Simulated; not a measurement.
# Trilayer T-MgI2 in a field along the normal: induced dipole (PBEsol)

A gate puts a field across trilayer T-MgI2. How large is the induced dipole, and what happens to the gap?

All values are computed: unnamed code, PBEsol, plane waves, no spin–orbit coupling; sawtooth field with a dipole correction, atoms held at their zero-field places, cell area 14.84 Å². The field is the one in the vacuum. Energy changes count from the zero-field run.

```
field (V/Å)  dipole (e·Å)  energy change (meV)  gap on the path (eV)
       0.05         0.063                 -1.6                  3.42
        0.1         0.125                 -6.3                  3.33
        0.2             ?                    ?                     ?
        0.3         0.376                -56.4                  2.76
        0.4         0.502               -100.4                  2.46
```

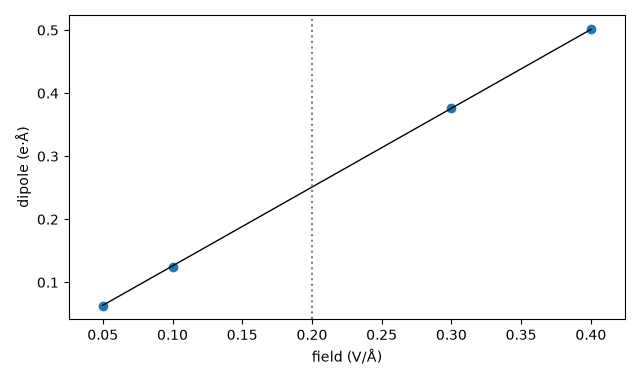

The shown rows (points), the fit (line) and the place of the withheld row (dotted).

**Fit.** A least-squares line through the shown values, as rounded, is dipole = 0.001 + 1.25 × field (V/Å); it misses them by 0.001 e·Å at most. The fit misses the rows by 0.001 e·Å on average, and their plain mean by 0.172 e·Å, so the fit does better. The slope is the electronic polarisability of the cell, α = 1.25 e·Å²/V. It also sets the energy, −αF²/2 for a sheet without a dipole of its own: -100.0 meV at 0.4 V/Å. From the weakest to the strongest field the gap on the path changes by -0.96 eV, since the field shifts the levels of one sheet against the other.

**The withheld row.** The prediction is 0.001 + 1.25 × (0.2) = 0.251 e·Å. The run gave dipole 0.251 e·Å, energy change -25.1 meV, gap on the path 3.07 eV. The miss in dipole is +0.000 e·Å, within the scatter of the fitted rows. The mean of the shown rows would have missed by -0.016 e·Å.

Ions don't move, so the lattice part of the screening is missing; semilocal functionals overestimate polarisabilities somewhat.

Measured cost of this study's runs, whether or not they are used above (MgI2, 9 atoms, k-mesh 6×6×1, cutoff 420 eV), all on 4 threads of Arm Neoverse V2, shared host:

| run | level | runs | wall time |
| --- | --- | --- | --- |
| relaxation of atoms | PBEsol+D3(BJ) | 1 | 14 s |
| SCF, states at listed k-points and DOS | PBEsol | 1 | 28 s |
| SCF and bands | PBEsol | 5 | 58 to 68 s each |

[Logs are printed without paths, hosts, clocks, repeated set-up lines and the standing remarks that a program may print on its own settings, such as how far it seeks lower states.]
